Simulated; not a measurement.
# How the atoms of SrHfN₂ vibrate

SrHfN₂, trigonal, space group R3̄m (No. 166), a = 3.291 Å and c = 17.447 Å. Drawn are two of the zone-centre modes. The arrows give direction and relative size of each atom's displacement. Modes computed with LDA by linear response (a plane-wave cutoff of 420 eV and 12 × 12 × 12 k-points), at the computed lattice constants.

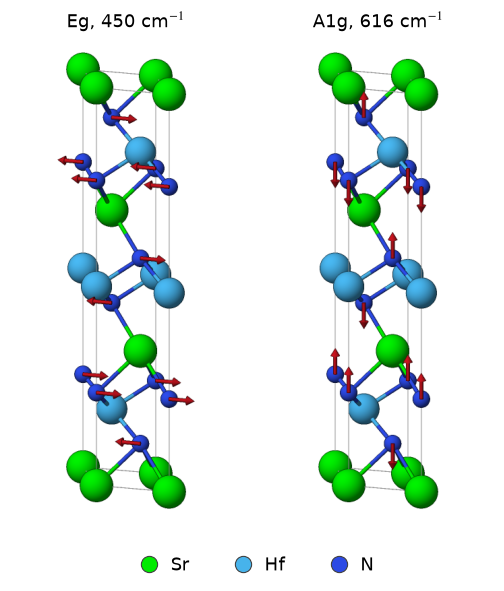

The Eg mode at 450 cm⁻¹ is twofold, so the motion can also point elsewhere; in it the Sr atom and the Hf atom stay at rest and the N atoms move. The A1g mode at 616 cm⁻¹: the Sr atom and the Hf atom stay at rest and the N atoms move.

The run says nothing on whether this crystal structure is the stable one.

The run (DFPT phonons, LDA, SrHfN2, 4 atoms, k-mesh 12×12×12, cutoff 420 eV) took 3.8 min on 4 threads of Intel Xeon Platinum 8488C (Sapphire Rapids), shared host.
